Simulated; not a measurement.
# Bands by layer and vacuum level of bilayer MgAl2S4, part 2 of 4

Wanted: the bands by layer, the work function or ionisation potential, and valence spectra of bilayer MgAl2S4.

DFT, PBEsol, plane-wave PAW, default files, scalar-relativistic (the session's first sound run).

So far. Step 2 (The crystal that the slab is cut from): At -1.6 GPa the cell is away from the equilibrium volume of this level: left free, it would shrink.

**3. Relaxation**

System of this step: MgAl2S4. The cell holds 14 atoms: 8 S, 4 Al and 2 Mg. Its edges and angles: a = 3.715 Å, b = 3.715 Å, c = 37.000 Å, α = 90.0°, β = 90.0°, γ = 120.0°. It derives from MgAl2S4. How the cell was made: sheets cut from a layered crystal; 2 sheets. Regions: L1, 1 atom (1 S); L2, 1 atom (1 Al); L3, 1 atom (1 S); rest, 11 atoms (2 Mg, 6 S and 3 Al). Vacuum lies along c.

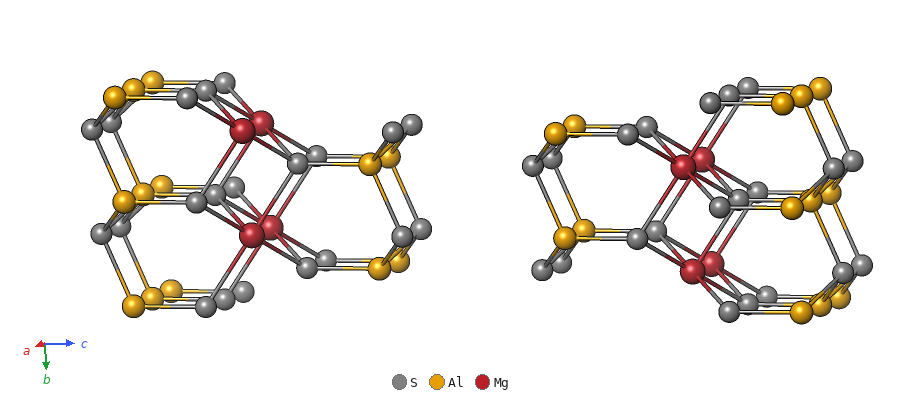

The cell of this step (sulfur grey, aluminium orange, magnesium red). 2×2×1 cells are drawn. Some periodic images of atoms are drawn too.

The cut or typed positions aren't at rest, and spectra shift with geometry, so the relaxation comes first. A dispersion term is on, which sets the spacing of the sheets.

File input.yaml:

```yaml
crystal:
  lattice:
    - [3.71523186, 0.0, 0.0]
    - [-1.85761593, 3.217485172, 0.0]
    - [0.0, 0.0, 36.999510859]
  atoms:
    - { symbol: S, position: [0.333333333, 0.666666667, 0.797294618] }
    - { symbol: Al, position: [0.0, 0.0, 0.771140796] }
    - { symbol: S, position: [0.0, 0.0, 0.71248176] }
    - { symbol: Mg, position: [0.333333333, 0.666666667, 0.675152837] }
    - { symbol: S, position: [0.666666667, 0.333333333, 0.637823914] }
    - { symbol: Al, position: [0.666666667, 0.333333333, 0.579164879] }
    - { symbol: S, position: [0.333333333, 0.666666667, 0.553011057] }
    - { symbol: S, position: [0.666666667, 0.333333333, 0.446988943] }
    - { symbol: Al, position: [0.333333333, 0.666666667, 0.420835121] }
    - { symbol: S, position: [0.333333333, 0.666666667, 0.362176086] }
    - { symbol: Mg, position: [0.666666667, 0.333333333, 0.324847163] }
    - { symbol: S, position: [0.0, 0.0, 0.28751824] }
    - { symbol: Al, position: [0.0, 0.0, 0.228859204] }
    - { symbol: S, position: [0.666666667, 0.333333333, 0.202705382] }
kpoints:
  mp_grid: { grid: [6, 6, 1] }
scf:
  occupations: { method: fermi_dirac, width: 0.02 }
  n_extra_bands: 12
hamiltonian:
  xc: pbesol
  pseudopotentials: { kind: paw }
  dispersion: d3bj
output:
  forces: true
  write_potential: true
  volumetric_format: []
relax:
  f_tol: 0.03
  max_steps: 45
  cell: { fix: [c, alpha, beta] }
```

Command:

```bash
$ dft run input.yaml --threads 4 --pin off --max-ram 12288MiB --backend cpu --events-out ev --progress --plain --runs-dir out
```

Numbers of over 12 decimals in the logs are rounded to 6 here.

The log of the run:

```text
[...]
Crystal: 14 atoms, lattice volume = 442.281 Å³
Basis set: ecut = 420 eV, 8667 PW (Γ), exchange–correlation on 50×50×500 points (8 copies of the dense FFT grid, shifted against one another)
Bands: 52, of which v1, the nominal top of the filled ones, is band 40 counted from 1 (39 counted from 0)
Symmetry: 12 space group operations
[...]
k-points: 7 of 36
[...]
SCF iter   1: F=—  HF=-13020.853584 eV  |F-HF|=—  |Δ(HF+E_count)|=         —  Δρ=3.00e-3  dr2=6.79e-2  ethr=1.77e-3  ⟨swp⟩=11.4  Hψ=1994  notcnv=0
[...]
SCF iter   8: F=-13020.836059 eV  HF=-13020.836059 eV  |F-HF|=1.98e-9  |Δ(HF+E_count)|=   2.79e-8  Δρ=1.09e-6  dr2=1.31e-8  ethr=1.25e-10  ⟨swp⟩=9.3  Hψ=2394  notcnv=0
SCF 1 converged in 8 iterations: F = -13020.836059 eV  dr2 = 1.31e-8
[...]
relax step   1: F+E_penalty+E_count = -13020.83605873 eV  Δ(F+E_penalty+E_count) = +0.000e0 eV  max|allowed force component| = 1.544e-1 eV/Å  Δτ_max = 0.0000 Å  P = -2.162 GPa  Ω = 442.281 Å³  fix = [c, alpha, beta]  reactions: c -1.851 GPa  (8 SCF iters, dr2 threshold 1.00e-7 eV, accepted)
Crystal: 14 atoms, lattice volume = 423.907 Å³
Basis set: ecut = 420 eV, 8175 PW (Γ), exchange–correlation on 50×50×500 points (8 copies of the dense FFT grid, shifted against one another)
[...]
iter 1 solved again at ethr=5.94e-4 eV; its pass at ethr=3.10e-3 eV (dr2=4.75e-1 eV) is discarded
[...]
SCF iter   7: F=-13021.009684 eV  HF=-13021.009684 eV  |F-HF|=3.35e-10  |Δ(HF+E_count)|=   1.17e-6  Δρ=1.09e-5  dr2=1.04e-6  ethr=1.75e-9  ⟨swp⟩=9.6  Hψ=2909  notcnv=0
SCF 2 converged in 7 iterations: F = -13021.009684 eV  dr2 = 1.04e-6
relax step   2: F+E_penalty+E_count = -13021.00968366 eV  Δ(F+E_penalty+E_count) = -1.736e-1 eV  max|allowed force component| = 2.090e-1 eV/Å  Δτ_max = 0.1948 Å  P = -0.661 GPa  Ω = 423.907 Å³  energy of the carried Pulay correction = +1.086e-3 eV  fix = [c, alpha, beta]  reactions: c -1.300 GPa  (7 SCF iters, dr2 threshold 1.40e-6 eV, accepted)
Crystal: 14 atoms, lattice volume = 422.057 Å³
Basis set: ecut = 420 eV, 8139 PW (Γ), exchange–correlation on 50×50×500 points (8 copies of the dense FFT grid, shifted against one another)
[...]
SCF iter   7: F=-13021.057119 eV  HF=-13021.057119 eV  |F-HF|=1.28e-7  |Δ(HF+E_count)|=   9.76e-7  Δρ=7.54e-6  dr2=5.39e-7  ethr=1.75e-9  ⟨swp⟩=11.1  Hψ=2859  notcnv=0
SCF 3 converged in 7 iterations: F = -13021.057119 eV  dr2 = 5.39e-7
relax step   3: F+E_penalty+E_count = -13021.05711862 eV  Δ(F+E_penalty+E_count) = -4.743e-2 eV  max|allowed force component| = 7.214e-2 eV/Å  Δτ_max = 0.1942 Å  P = +0.007 GPa  Ω = 422.057 Å³  energy of the carried Pulay correction = +1.198e-3 eV  fix = [c, alpha, beta]  reactions: c -0.396 GPa  (7 SCF iters, dr2 threshold 1.40e-6 eV, accepted)
[...]
relax step   4: F+E_penalty+E_count = -13021.08124918 eV  Δ(F+E_penalty+E_count) = -2.413e-2 eV  max|allowed force component| = 4.909e-2 eV/Å  Δτ_max = 0.1953 Å  P = +0.118 GPa  Ω = 422.531 Å³  energy of the carried Pulay correction = +1.169e-3 eV  fix = [c, alpha, beta]  reactions: c -0.192 GPa  (8 SCF iters, dr2 threshold 3.25e-7 eV, accepted)
[...]
relax step   5: F+E_penalty+E_count = -13021.08419418 eV  Δ(F+E_penalty+E_count) = -2.945e-3 eV  max|allowed force component| = 3.417e-2 eV/Å  Δτ_max = 0.0244 Å  P = +0.016 GPa  Ω = 425.765 Å³  energy of the carried Pulay correction = +9.743e-4 eV  fix = [c, alpha, beta]  reactions: c +0.097 GPa  (6 SCF iters, dr2 threshold 1.87e-7 eV, accepted)
[...]
relax step   6: F+E_penalty+E_count = -13021.08465539 eV  Δ(F+E_penalty+E_count) = -4.612e-4 eV  max|allowed force component| = 5.112e-3 eV/Å  Δτ_max = 0.0139 Å  P = +0.009 GPa  Ω = 425.263 Å³  energy of the carried Pulay correction = +1.004e-3 eV  fix = [c, alpha, beta]  reactions: c +0.013 GPa  (6 SCF iters, dr2 threshold 7.30e-8 eV, accepted)
[...]
SCF iter   1: F=—  HF=-13021.083842 eV  |F-HF|=—  |Δ(HF+E_count)|=         —  Δρ=1.19e-5  dr2=9.35e-8  ethr=7.78e-7  ⟨swp⟩=4.9  Hψ=3078  notcnv=0
eigensolver tolerance schedule: the retry pair's looser diagonalisation over-reported the residual by 6658.15 of it (diagonalisation noise at an unbounded share of the residual, at the tolerance the schedule requests for it); recorded, not acted on — ethr = c·dr2/N_el stays at c = 1.0e-1
[...]
SCF iter   2: F=—  HF=-13021.083884 eV  |F-HF|=—  |Δ(HF+E_count)|=   4.16e-5  Δρ=6.26e-6  dr2=3.67e-8  ethr=1.17e-10  ⟨swp⟩=3.7  Hψ=914  notcnv=0
[...]
SCF iter   5: F=-13021.083884 eV  HF=-13021.083884 eV  |F-HF|=3.09e-11  |Δ(HF+E_count)|=  3.27e-10  Δρ=1.21e-7  dr2=1.03e-10  ethr=1.00e-12  ⟨swp⟩=9.6  Hψ=2090  notcnv=0
SCF 7 converged in 5 iterations: F = -13021.083884 eV  dr2 = 1.03e-10
relax step   7: F+E_penalty+E_count = -13021.08388422 eV  Δ(F+E_penalty+E_count) = +7.712e-4 eV  max|allowed force component| = 5.139e-3 eV/Å  Δτ_max = 0.0000 Å  P = +0.007 GPa  Ω = 425.263 Å³  fix = [c, alpha, beta]  reactions: c +0.012 GPa  stress off target by 3.82e-3 GPa on what of the cell is left free  SCF on the basis re-selected at this cell (its energy is not comparable with the rows above)  (5 SCF iters)
basis re-selected at this cell: Δ(F+E_penalty+E_count) = +7.712e-4 eV, ΔP = -0.003 GPa vs the last step (what re-selecting the basis moved, of the pressure what is left beyond the Pulay correction that the steps carried, after the strain that the cell walked since its last selection, with what the two solves' SCF thresholds leave and, on support functions, any second-order correction that the steps lacked; it is no m [...]
SCF converged after 5 iterations
Free energy (F): -13021.083884 eV
[...]
Internal energy: -13021.083884 eV  (E = F + TS)
E sigma→0 (E₀):  -13021.083884 eV
Fermi energy:    2.659164 eV
[...]
--- Forces (eV/Å), atoms counted from 1 ---
  atom   1  S      0.00000000    -0.00000000     0.00513950
  atom   2  Al    -0.00000000     0.00000000    -0.00340056
  atom   3  S     -0.00000000     0.00000000    -0.00045647
  atom   4  Mg     0.00000000     0.00000000    -0.00014590
  atom   5  S      0.00000000    -0.00000000     0.00166334
  atom   6  Al     0.00000000    -0.00000000     0.00204501
  atom   7  S     -0.00000000     0.00000000    -0.00279556
  atom   8  S      0.00000000    -0.00000000     0.00279556
  atom   9  Al    -0.00000000     0.00000000    -0.00204501
  atom  10  S     -0.00000000     0.00000000    -0.00166334
  atom  11  Mg    -0.00000000    -0.00000000     0.00014590
  atom  12  S      0.00000000    -0.00000000     0.00045647
  atom  13  Al     0.00000000    -0.00000000     0.00340056
  atom  14  S     -0.00000000     0.00000000    -0.00513950
  max |Σ_I F_I| component: 9.24e-33 eV/Å
--- Stress (GPa, compression-positive) ---
        0.003820       0.000000      -0.000000
        0.000000       0.003820      -0.000000
       -0.000000       0.000000       0.012030
  P = ⅓ Tr σ = 0.0066 GPa (0.066 kbar)
--- Band table (eV; the first three rows and the last of 7) ---
  k-point 0: bands = [... 36 lower, 1.7012, 1.7012, 1.7019, 1.7019, 3.9335, 4.0581, 4.2110, 4.2259, ... 8 higher]
  k-point 1: bands = [... 36 lower, 0.9644, 0.9678, 1.5827, 1.5859, 4.7915, 4.8661, 4.9543, 5.0346, ... 8 higher]
  k-point 2: bands = [... 36 lower, 0.5127, 0.5195, 1.2963, 1.3035, 3.9899, 4.1585, 4.1645, 4.2191, ... 8 higher]
  k-point 6: bands = [... 36 lower, -0.2831, -0.2793, 0.0248, 0.0248, 4.7788, 5.1114, 5.1114, 5.3403, ... 8 higher]
--- Relaxed structure (6 steps of the walk, 6 accepted, 1 SCFs on fresh bases) ---
  F+E_penalty+E_count = -13021.08388422 eV   max|allowed force component| = 5.139e-3 eV/Å   (the final SCF, on the basis selected at the relaxed cell)
  cell:  # Å, volume = 425.2626 Å³
    - [3.643051, 0, 0]
    - [-1.821526, 3.154975, 0]
    - [0, 0, 36.999510859]
  atoms:
    - { symbol: S, position: [0.333333, 0.666667, 0.782660] }
    - { symbol: Al, position: [-2.241610114490657e-17, -6.404600327116163e-18, 0.756091] }
    - { symbol: S, position: [-2.1703660047254075e-17, -6.2010457277868756e-18, 0.697911] }
    - { symbol: Mg, position: [0.333333, 0.666667, 0.661113] }
    - { symbol: S, position: [0.666667, 0.333333, 0.624344] }
    - { symbol: Al, position: [0.666667, 0.333333, 0.566196] }
    - { symbol: S, position: [0.333333, 0.666667, 0.539892] }
    - { symbol: S, position: [0.666667, 0.333333, 0.460108] }
    - { symbol: Al, position: [0.333333, 0.666667, 0.433804] }
    - { symbol: S, position: [0.333333, 0.666667, 0.375656] }
    - { symbol: Mg, position: [0.666667, 0.333333, 0.338887] }
    - { symbol: S, position: [2.1703660047254075e-17, 6.201045727786876e-18, 0.302089] }
    - { symbol: Al, position: [2.2416101144906568e-17, 6.4046003271161594e-18, 0.243909] }
    - { symbol: S, position: [0.666667, 0.333333, 0.217340] }
```

Elapsed: 26 s, on 4 threads of Intel Xeon Platinum 8375C at 2.90GHz (Ice Lake), shared host; peak memory 1 GiB.

Step by step:

| step | energy less that of the first step (eV) | largest force component (eV/Å) | pressure (GPa) | volume (Å³) |
| --- | --- | --- | --- | --- |
| 1 | 0.0000 | 0.1544 | -2.16 | 442.28 |
| 2 | -0.1736 | 0.2090 | -0.66 | 423.91 |
| 3 | -0.2211 | 0.0721 | 0.01 | 422.06 |
| 4 | -0.2452 | 0.0491 | 0.12 | 422.53 |
| 5 | -0.2481 | 0.0342 | 0.02 | 425.76 |
| 6 | -0.2486 | 0.0051 | 0.01 | 425.26 |
| 7* | -0.2478 | 0.0051 | 0.01 | 425.26 |

Relaxation steps marked * repeat the geometry before them on a plane-wave basis chosen anew for their cell, so energy and pressure can jump there.

The run keeps the 12 symmetry operations that it works with, so distortions that break them were not tested.

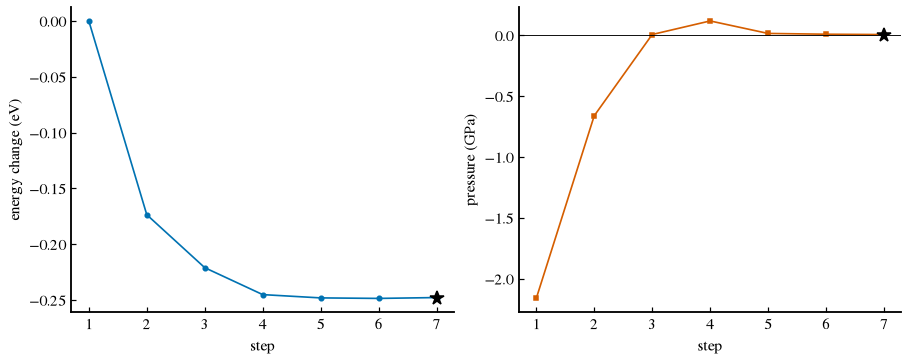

Energy and pressure along the relaxation. Stars mark steps on a basis chosen anew.

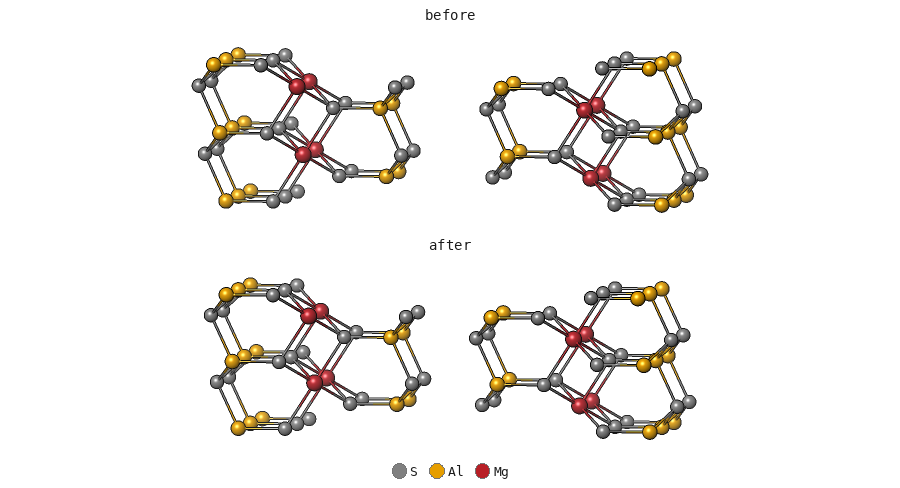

The structure before and after the relaxation, drawn at the same scale.

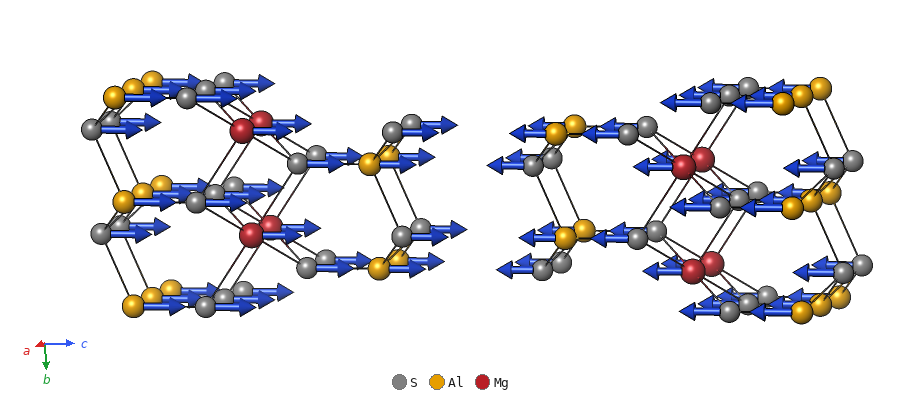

Displacements in the relaxation, exaggerated, measured against the changing cell; the longest in the cell stands for 0.56 Å. 2×2×1 cells are drawn. Some periodic images of atoms are drawn too.

| cell as run | before | after | change |
| --- | --- | --- | --- |
| a (Å) | 3.715 | 3.643 | -1.9 % |
| b (Å) | 3.715 | 3.643 | -1.9 % |

The atoms that moved most (Å, along periodic axes as changes of fractional coordinates times the final cell, across vacuum about the mean position):

| atom | dx | dy | dz | length |
| --- | --- | --- | --- | --- |
| Al2 | 0.000 | 0.000 | -0.557 | 0.557 |
| Al13 | 0.000 | 0.000 | 0.557 | 0.557 |
| S1 | 0.000 | 0.000 | -0.541 | 0.541 |
| S14 | 0.000 | 0.000 | 0.541 | 0.541 |
| S12 | 0.000 | 0.000 | 0.539 | 0.539 |
| S3 | 0.000 | 0.000 | -0.539 | 0.539 |
| Mg11 | 0.000 | 0.000 | 0.519 | 0.519 |
| Mg4 | 0.000 | 0.000 | -0.519 | 0.519 |

This step gave:

```yaml
free_energy: -13021.0839 eV
fermi_energy: 2.659 eV
pressure: 0.006557 GPa
gap_on_the_k_mesh: 1.909 eV
ionisation_potential_upper_face: 5.304 eV
upper_vacuum_level_less_the_lowest_empty_level_kohn_sham_affinity: 3.395 eV
ionisation_potential_lower_face: 5.304 eV
```

Moves this large partly reflect the lattice, which isn't this functional's own: the parent crystal stands at -1.6 GPa.

(Continued in part 3 of 4.)

[Logs are printed without paths, hosts, clocks, repeated set-up lines and the standing remarks that a program may print on its own settings, such as how far it seeks lower states.]

[Hosts, paths, dates, database ids (printed as entryN), source tags and the programs' standing remarks are cut or masked in the printed files.]

[Maps of the electrostatic potential energy from the program leave out the sawtooth potential of an applied field or a dipole correction, so their vacuum need not be flat; work functions include it.]
